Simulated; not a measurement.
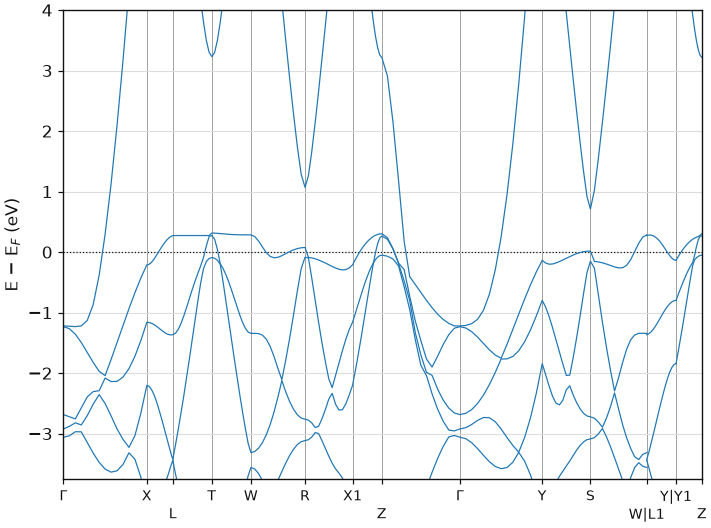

Band structure. Energies are counted from the Fermi level.

System: Pd, space group Immm, 1 atom in the primitive cell.

```xyz
1
Lattice="0.0389 1.9465 1.9465 1.9465 0.0389 1.9465 1.9854 1.9854 0.0000" Properties=species:S:1:pos:R:3 pbc="T T T"
Pd    0.0000    0.0000    0.0000
```

PBEsol, built-in PAW, no spin polarisation, no spin-orbit coupling, 10×10×10 k mesh, 420 eV cutoff, Fermi-Dirac smearing of 0.05 eV.

Is there a gap at the Fermi level?

Answer. A metal: 3 bands cross the Fermi level along this path.

The PAW data sets were made with another functional. With so many states at the Fermi level a magnetic or distorted state may lie lower. The k mesh is thin for a metal, so its Fermi level is uncertain. The cell is under a strain of +4 % (shear). In reduced coordinates of the cell that was run, X is (0.37, −0.37, 0), L is (0.25, −0.49, −0.24), T is (0, −0.5, −0.5), W is (0.25, −0.25, −0.5), R is (0.5, 0, 0), X1 is (0.63, 0.37, 0), Z is (0.5, 0.5, 0), Y is (−0.38, −0.38, −0.76), S is (0, 0, −0.5), L1 is (−0.25, −0.51, −0.76) and Y1 is (0.38, 0.38, −0.24).

Time and hardware: the PBEsol band structure behind this needed 2.4 s on 2 threads of Arm Neoverse V1, with a peak memory of 0.27 GiB. Launch command: `dft run input.yaml --threads 2 --pin off --max-ram 5632MiB --backend cpu --events-out ev --progress --plain --runs-dir out`. The host was shared, so the time is rough. The program was a development build.
